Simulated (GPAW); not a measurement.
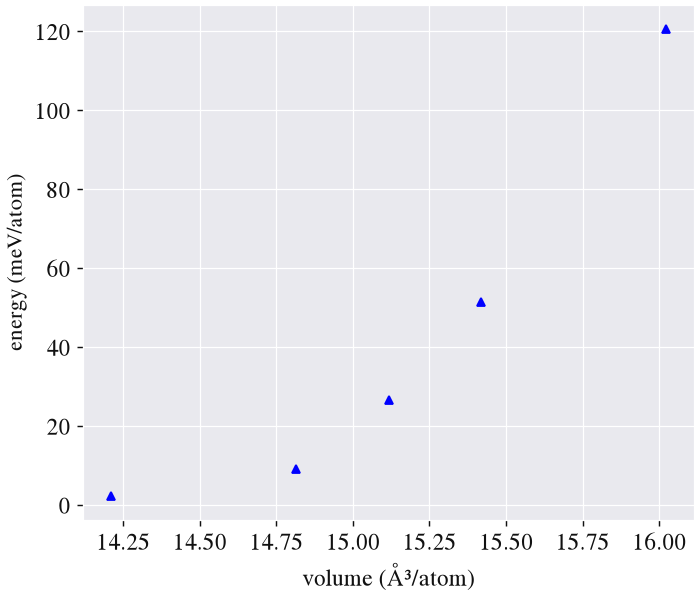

The figure shows the energy against volume for PdPt, space group R-3m (No. 166).

Starting cell:
```
Pt Pd
1.0
     1.38340    0.79871    4.56037
    -1.38340    0.79871    4.56037
     0.00000   -1.59741    4.56037
Pt Pd
1 1
Cartesian
  0.0000 0.0000 6.8406
  0.0000 0.0000 0.0000
```

Computed with GPAW 26.7.0: PAW DFT in plane waves, on a grid or in atomic orbitals, no spin polarisation; energies at scaled volumes of the given cell, shape and fractions fixed, counted from the fit's minimum, third-order Birch-Murnaghan fit. Level: LDA.

k mesh 7×7×7; occupations Fermi–Dirac; smearing width 0.05 eV; potentials GPAW PAW data sets (gpaw data 1.2.1); wave cutoff 600 eV; program settings basis pw.

The points at volume 14.51 Å³/atom and 15.72 Å³/atom are left out of the plot. What values does the calculation give there?

```csv
volume (Å³/atom),energy (meV/atom)
14.51,1
15.72,83
```

Note: coarse k mesh; spin-orbit coupling left out, heavy elements; shape and atomic fractions are frozen while scaling, which makes layered, chain and framework solids too stiff.

Timing: the LDA equation of state behind this (2 atoms in its input) took 6.6 min of wall time on one thread of Arm Neoverse V2. The host was shared, so the time is rough.
